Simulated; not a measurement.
# Au_Sr (0) in a 54-atom cell of SrO (Fm-3m), part 2 of 2

One charge state (0) of a substitutional impurity in SrO (Fm-3m), run in a cell of 54 host atoms with 1 Sr taken out and 1 Au put in.

Plane-wave PAW DFT, r2SCAN; relaxation and single points of a defect supercell.

So far: Starting point; Geometry, r2SCAN.

## Step 2: Geometry, r2SCAN (continued)

Level of this step: plane-wave PAW DFT, r2SCAN; relaxation of all atoms of a defect supercell; PAW set soft_1.

Relaxation path:

```tsv
step	energy less that of the first step (eV)	largest force component (eV/Å)
1	0.0000	0.8896
2	0.3452	1.2253
3	-0.5640	0.3271
4	-0.6589	0.2702
5	-0.7266	0.2295
6	-0.7607	0.0525
7	-0.7621	0.0434
8	-0.7628	0.0211
9	-0.7630	0.0253
10	-0.7649	0.0771
11	-0.7717	0.1503
12	-0.7915	0.2215
13	-0.8194	0.1575
14	-0.8230	0.3652
15	-0.8545	0.0246
16	-0.8545	0.0250
17	-0.8548	0.0125
```

Relaxation step 2 was tried and not accepted.

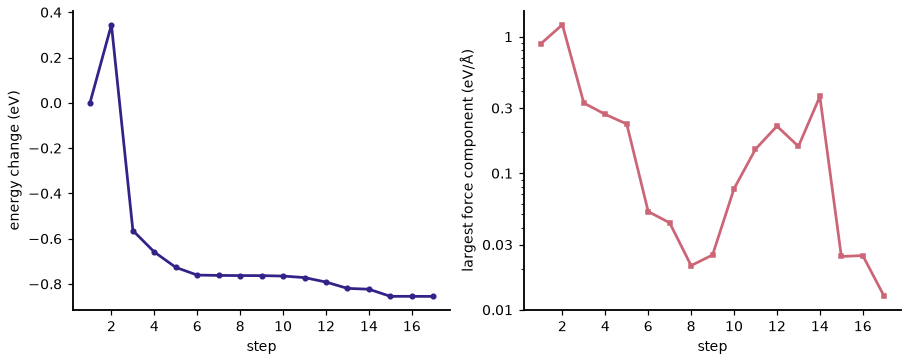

Energy and largest force along the relaxation.

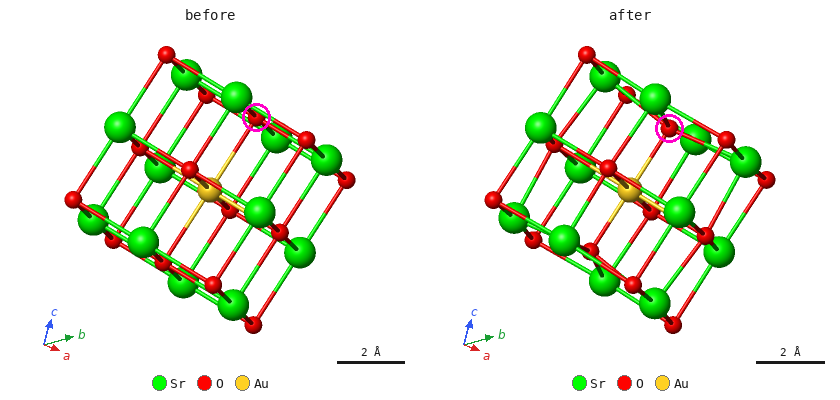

Before and after: the atoms that start within 5 Å of the centre. O36, which moves most, is ringed if it is among them.

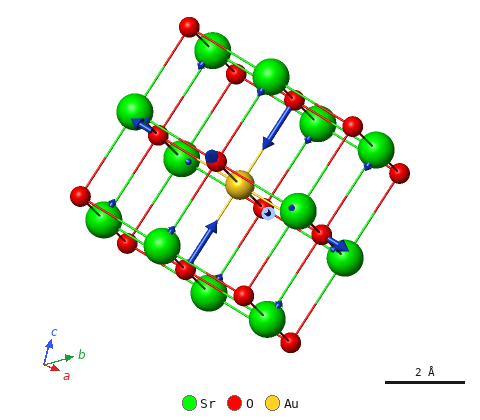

Displacements in the relaxation from the typed sites near the centre, exaggerated, the mean shift taken out; the longest in the cell stands for 0.40 Å.

The atoms that moved most (Å, from the sites as typed, ahead of the random displacement, the mean shift of all atoms taken out):

```tsv
atom	dx	dy	dz	length
O36	-0.396	0.001	0.001	0.396
O46	0.395	-0.001	-0.001	0.395
O52	0.000	0.002	0.201	0.201
O30	-0.001	-0.002	-0.201	0.201
O34	0.000	-0.200	-0.002	0.200
O48	0.000	0.200	0.002	0.200
Sr11	-0.068	0.000	-0.007	0.068
Sr43	0.068	0.000	0.007	0.068
```

The largest force component ends at 0.0125 eV/Å, within the tolerance of 0.02 eV/Å. The energy fell by 0.85 eV, counted from the randomly displaced start.

Neighbours of Au27 at the end:

```tsv
atom	distance (Å)
O46	2.184
O36	2.185
O48	2.780
O34	2.781
O30	2.781
O52	2.782
Sr39	3.606
Sr43	3.606
Sr25	3.606
Sr21	3.606
Sr11	3.606
Sr15	3.607
Sr33	3.607
Sr29	3.607
Sr31	3.611
Sr23	3.611
```

## Step 3: Levels and charges at this geometry

The relaxed structure is kept and the sampling changed to a 2×2×2 shifted mesh. This run also reports how far each state near the gap is spread, and the spin density at the nuclei.

The sampling is now a 2×2×2 shifted mesh.

The input, q0_M1.point/input.yaml:

```yaml
crystal:
  checkpoint: "../q0_M1.relax.run"
  host: checkpoint
basis:
  ecutwfc: 500
  xc_grid: 2
hamiltonian:
  xc: r2scan
  pseudopotentials: { kind: paw, paw: { folder: soft_1 } }
kpoints:
  mp_grid: { grid: [2, 2, 2], shift: [0.5, 0.5, 0.5] }
magnetization:
  spin_polarized: true
  initial_magnetization: 1
  spin_locking: { lock_magnetization: hard }
scf:
  occupations: { method: fermi_dirac, width: 0.01 }
  max_iter: 80
output:
  forces: true
  eigenvalues: true
  charged_corrections:
    epsilon: 3.86
    static_epsilon: 21.43
    defect_position: [0.5, 0.5, 0.5]
  eigenstates: { localisation: true }
  populations: true
  efg: {}
checkpoint:
  read: "../q0_M1.relax.run"
  write: "../q0_M1.point.run"
  compress: false
  write_wavefunctions: false
  write_every: 100000
```

Command:

```bash
> dft run input.yaml --threads 4 --pin off --max-ram 15073MiB --backend cpu --events-out ev --progress --plain --runs-dir out
```

Numbers of over 12 decimals in the logs are rounded to 6 here.

Output:

```text
[...]
crystal.checkpoint: the structure is that of <dir>, a `relax` run, at its step 17: its result, under r2scan at a charge of 0 e; 54 atoms read, 0 with a starting moment; crystal.structure_sha256 for this input is
Sr, Au: output.efg is read without spin–orbit coupling, which moves field gradients at and beside such atoms by some per cent and up to a factor of two; PAW files take it under magnetization.noncollinear and magnetization.spin_orbit
[...]
Crystal: 54 atoms, lattice volume = 927.516 Å³
Basis set: ecut = 500 eV, 23505 PW (Γ), exchange–correlation on 160×160×160 points (8 copies of the dense FFT grid, shifted against one another)
Bands: 275, of which v1, the nominal top of the filled ones, is band 221 counted from 1 (220 counted from 0)
Symmetry: 1 space group operations
[...]
k-points: 4 of 8 (time reversal used)
[...]
Stability of the state it starts from, as read at its close in the collinear treatment: not read, because the mixer in use, unlike msr1, does not test its closes by its own steps (another_mixer); its run was given moments
Starting moments: Σ|m| = 1 μB on 54 of 54 sites; this step starts from the density that it was given
[...]
SCF iter   1: F=—  HF=-121034.084240 eV  |F-HF|=—  |Δ(HF+E_count)|=         —  Δρ=3.55e-4 (↑2.66e-4 ↓3.55e-4)  dr2=2.86e-3  dr2_τ=3.86e-5  dr2_m=1.17e-4  M=1.000 μB ∫|m|=1.196 μB  β_m=1.20  ethr=3.01e-7  ⟨swp⟩=10.0  Hψ=20513  notcnv=0  defer=67
eigensolver tolerance schedule calibrated: the retry pair's looser diagonalisation under-reported the residual by θ = 0.54 (0.13/decade); [...]
[...]
SCF iter   2: F=—  HF=-121034.083774 eV  |F-HF|=—  |Δ(HF+E_count)|=   4.66e-4  Δρ=1.45e-4 (↑1.40e-4 ↓1.45e-4)  dr2=4.71e-4  dr2_τ=1.06e-5  dr2_m=1.22e-6  M=1.000 μB ∫|m|=1.196 μB  β_m=1.20  ethr=3.01e-7  ⟨swp⟩=2.0  Hψ=4060  notcnv=0  defer=47  κ⁻¹=1.0e0(r=1)
[...]
SCF iter   8: F=-121034.085493 eV  HF=-121034.085493 eV  |F-HF|=5.82e-10  |Δ(HF+E_count)|=   5.63e-8  Δρ=8.82e-7 (↑8.39e-7 ↓8.82e-7)  dr2=1.66e-8  dr2_τ=3.68e-10  dr2_m=4.87e-10  M=1.000 μB ∫|m|=1.196 μB  ethr=1.27e-11  ⟨swp⟩=15.1  Hψ=11673  notcnv=0
SCF 1 converged in 8 iterations: F = -121034.085493 eV  dr2 = 1.66e-8
[...]
this state was not tested for a lower state beside it, because the mixer in use, unlike msr1, does not test its closes by its own steps (another_mixer; see scf.mixing.algorithm and scf.lower_state_search)
SCF converged after 8 iterations
Magnetization: 1.0000 μB (221.0000 up, 220.0000 down)
Absolute magnetization: 1.1958 μB (∫|ρ↑−ρ↓|, with the PAW one-centre terms)
[...]
Per-site moments (μB) at R_I (Å): [(-9.586931550149698e-6, 1.063673), (0.015790, 1.050372), (-9.916573567693974e-6, 1.064133), [... 51 left out ...]
Free energy (F): -121034.085493 eV
[...]
Internal energy: -121034.085493 eV  (E = F + TS)
E sigma→0 (E₀):  -121034.085493 eV
Fermi energy:    8.527832 (↑ 9.818242, ↓ 8.496079) eV
[...]
--- Forces (eV/Å), atoms counted from 1 ---
  atom   1  Sr     0.00408996    -0.00224854    -0.00195996
  atom   2  O     -0.00172621    -0.00037285    -0.00065468
  [... 8 atoms left out ...]
  atom  11  Sr     0.01227936    -0.00084929    -0.00200536
  [... 15 atoms left out ...]
  atom  27  Au     0.00092471     0.00003226    -0.00002220
  [... 1 atom left out ...]
  atom  29  Sr     0.01151815     0.00301198    -0.00192911
  atom  30  O      0.00245801     0.01053273     0.01265009
  [... 3 atoms left out ...]
  atom  34  O      0.00201612     0.01214939     0.01106748
  [... 1 atom left out ...]
  atom  36  O     -0.00158426    -0.00436685    -0.00375576
  [... 2 atoms left out ...]
  atom  39  Sr    -0.01068728     0.00117040    -0.00077136
  [... 6 atoms left out ...]
  atom  46  O      0.00280521     0.00391926     0.00493578
  [... 1 atom left out ...]
  atom  48  O      0.00034889    -0.01246050    -0.01017984
  [... 3 atoms left out ...]
  atom  52  O      0.00054313    -0.00947359    -0.01307795
  [... 2 atoms left out ...]
  max |Σ_I F_I| component: 8.85e-3 eV/Å
--- PAW observables at the nuclei: V_zz in 10²¹ V/m², potentials from the cell's mean, atoms counted from 1 ---
  [... 20 lines on atoms farther from the defect left out ...]
  atom  11  Sr V_zz =    +3.066243   η = 0.3362   by run symmetry: allowed
            electrostatic potential = -5511.244055 V   contact ρ = 414135.790088 e/Å³   contact ρ_s (e/Å³): all electrons -0.047371, valence -0.045067
  [... 30 lines on atoms farther from the defect left out ...]
  atom  27  Au V_zz =    +1.628863   η = 0.0652   by run symmetry: allowed
[...]
atom  29  Sr V_zz =    +3.022978   η = 0.3433   by run symmetry: allowed
[...]
atom  30  O  V_zz =    +3.885513   η = 0.1137   by run symmetry: allowed
[...]
atom  34  O  V_zz =    +3.912109   η = 0.1133   by run symmetry: allowed
[...]
atom  36  O  V_zz =   +12.339034   η = 0.0001   by run symmetry: allowed
[...]
atom  39  Sr V_zz =    +3.072355   η = 0.3341   by run symmetry: allowed
[...]
atom  46  O  V_zz =   +12.341242   η = 0.0003   by run symmetry: allowed
[...]
atom  48  O  V_zz =    +3.912246   η = 0.1137   by run symmetry: allowed
[...]
atom  52  O  V_zz =    +3.878600   η = 0.1146   by run symmetry: allowed
[...]
--- Band table (eV; the first three rows and the last of 8) ---
[...]
[... further k-points left out ...]
--- Löwdin populations: 54 sites ---
  site symbol       q [e]    m [muB]
     0     Sr      8.3332    -0.0001
     1      O      7.3722     0.0160
  [... 8 atoms left out ...]
    10     Sr      8.3299    -0.0011
  [... 15 atoms left out ...]
    26     Au     18.2875     0.3545
  [... 1 atom left out ...]
    28     Sr      8.3299    -0.0011
    29      O      7.3058     0.1239
  [... 3 atoms left out ...]
    33      O      7.3054     0.1247
  [... 1 atom left out ...]
    35      O      7.1931     0.0882
  [... 2 atoms left out ...]
    38     Sr      8.3299    -0.0011
  [... 6 atoms left out ...]
    45      O      7.1930     0.0882
  [... 1 atom left out ...]
    47      O      7.3054     0.1247
  [... 3 atoms left out ...]
    51      O      7.3059     0.1238
  [... 2 atoms left out ...]
  spilling = 0.017307 (of n_electrons = 441.000000)
```

The job ended after 4.5 min (4 threads of Arm Neoverse V2, shared host; peak memory 6.6 GiB; 18 min of CPU time).

In the SCF lines HF is the Harris–Foulkes energy and dr2 the Hartree energy of the density residual, in eV; the loop may stop once dr2 is under the threshold and the program's other checks hold. Hψ counts applications of the Hamiltonian.

Under r2SCAN at a 2×2×2 shifted mesh the largest force component on this structure is 0.02 eV/Å.

States next to the filling edge at the first k-point, on the run's own zero (eigenstates.tsv). The participation number counts the atoms that a state is spread over, of 54; bands count from 0.

```tsv
spin	band	energy (eV)	occupation	participation	largest share on	share
down	214	7.431	1.00	16.3	O12	0.12
down	215	7.437	1.00	19.9	Au27	0.10
down	216	7.454	1.00	17.9	O46	0.12
down	217	7.500	1.00	18.2	O20	0.11
down	218	7.505	1.00	19.2	O12	0.10
down	219	8.140	1.00	6.1	Au27	0.25
down	220	8.860	0.00	5.1	Au27	0.38
down	221	11.610	0.00	11.1	Au27	0.24
down	222	11.943	0.00	47.2	Sr17	0.03
down	223	11.950	0.00	47.9	Sr17	0.03
down	224	11.979	0.00	41.8	Sr1	0.03
up	215	7.412	1.00	22.8	O38	0.09
up	216	7.427	1.00	22.0	O46	0.09
up	217	7.475	1.00	22.6	O20	0.08
up	218	7.493	1.00	19.2	O12	0.09
up	219	7.711	1.00	7.0	Au27	0.23
up	220	8.196	1.00	6.1	Au27	0.32
up	221	11.425	0.00	8.8	Au27	0.28
up	222	11.941	0.00	47.2	Sr17	0.03
up	223	11.949	0.00	47.9	Sr17	0.03
up	224	11.977	0.00	42.0	Sr11	0.03
up	225	12.408	0.00	44.4	Sr17	0.04
```

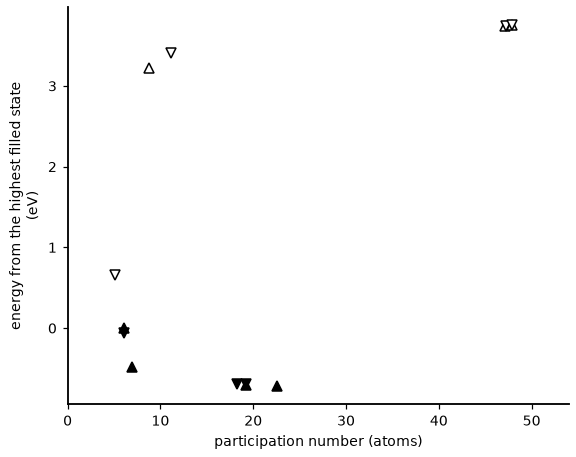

States next to the filling edge at the first k-point: energy against spread. Filled marks are occupied, open marks empty; triangles up and down are the spins.

Under r2SCAN at the first k-point of a 2×2×2 shifted mesh, the highest filled state is spin up, spread over 6 of 54 atoms, and the lowest empty one, 0.66 eV above it, is spin down, spread over 5 of 54 atoms.

Valence electrons by atom (Löwdin), nearest atoms first, with the excess over far atoms of the same element, which can also hold differences between inequivalent host sites (the log counts sites from 0):

```tsv
atom	distance from the centre (Å)	electrons	excess
Au27	0.01	18.288	-
O36	2.18	7.193	-0.180
O46	2.19	7.193	-0.180
O48	2.77	7.305	-0.068
O30	2.78	7.306	-0.068
O52	2.78	7.306	-0.068
O34	2.79	7.305	-0.068
Sr29	3.60	8.330	0.000
```

The largest moments in the atoms' spheres: Au27 0.32, O48 0.12, O34 0.12, O30 0.12, O52 0.12, O36 0.07 μB.

Isotropic hyperfine couplings from the contact spin densities (Fermi contact term with core polarisation, no dipolar part), the largest:

```tsv
atom	isotope	distance from the centre (Å)	contact spin density (e/Å³)	A (MHz)
Au27	197Au	0.01	18.0	207.9
O34	17O	2.79	0.261	-23.4
O48	17O	2.77	0.261	-23.4
O30	17O	2.78	0.259	-23.2
O52	17O	2.78	0.259	-23.2
O36	17O	2.18	0.197	-17.7
O46	17O	2.19	0.197	-17.7
Sr41	87Sr	5.19	0.154	-4.4
Sr13	87Sr	5.20	0.153	-4.4
Sr5	87Sr	5.19	0.152	-4.4
```

From the caveats of place-levels on the r2SCAN run of this state at a 2×2×2 shifted mesh, each cut to its opening words:

- charge 0 (1 μB): its alignment with the host at atomic sites is doubtful: the cell is too small to show whether the defect's potential has decayed: take a larger one
- charge 0 (1 μB): flagged: stability check not made

## Step 4: Results

```
charge                                                                 : 0
total moment                                                           : 1.00 μB, locked in the input
energy gained in the first finished relaxation of this state as set up : 0.85 eV, from the randomly displaced start
largest displacement from the ideal sites                              : 0.40 Å
neighbours of Au27                                                     : O 2.18, O 2.18, O 2.78, O 2.78, O 2.78, O 2.78 Å
move of Au27 off its site                                              : 0.00 Å
highest filled state at the first k-point                              : spin up, spread over 6 of 54 atoms
lowest empty state at the first k-point                                : 0.66 eV above it, spin down, spread over 5 of 54 atoms
largest moment in an atom's sphere                                     : 0.32 μB on Au27
largest contact hyperfine coupling                                     : 208 MHz (197Au, Au27)
```

In words: At charge 0 the cell relaxes by 0.85 eV from its start (a figure that depends in part on that start) in its first finished relaxation; after the last one (r2SCAN) atoms stand up to 0.40 Å from the ideal sites; at the first k-point the highest filled state is spread over 6 of 54 atoms and the lowest empty one lies 0.66 eV above it. place-levels (r2SCAN) holds charge 0 at 1 μB, and puts (+1/0) at 1.03 eV and (0/−1) at 1.09 eV above the valence top, with a gap of 3.80 eV. The energy fell by 0.855 eV from the randomly displaced start; against the sites as typed, O36 ends farthest off, by 0.40 Å, once the mean shift is taken out. Limits: r2SCAN makes the gap too small and tends to spread out bound carriers; spin–orbit coupling, which can matter with heavy atoms, is left out.

[Logs are printed without paths, hosts, clocks, repeated set-up lines and the standing remarks that a program may print on its own settings, such as how far it seeks lower states.]

[Hosts, paths, dates, database ids (printed as entryN), source tags and the programs' standing remarks are cut or masked in the printed files.]

[A defect's name tells the site on which it was built; relaxed atoms can leave that site.]

[For some hosts the program warned that the k-mesh of the response run may be too coarse for force constants and the static dielectric constant; such warnings are not shown here.]
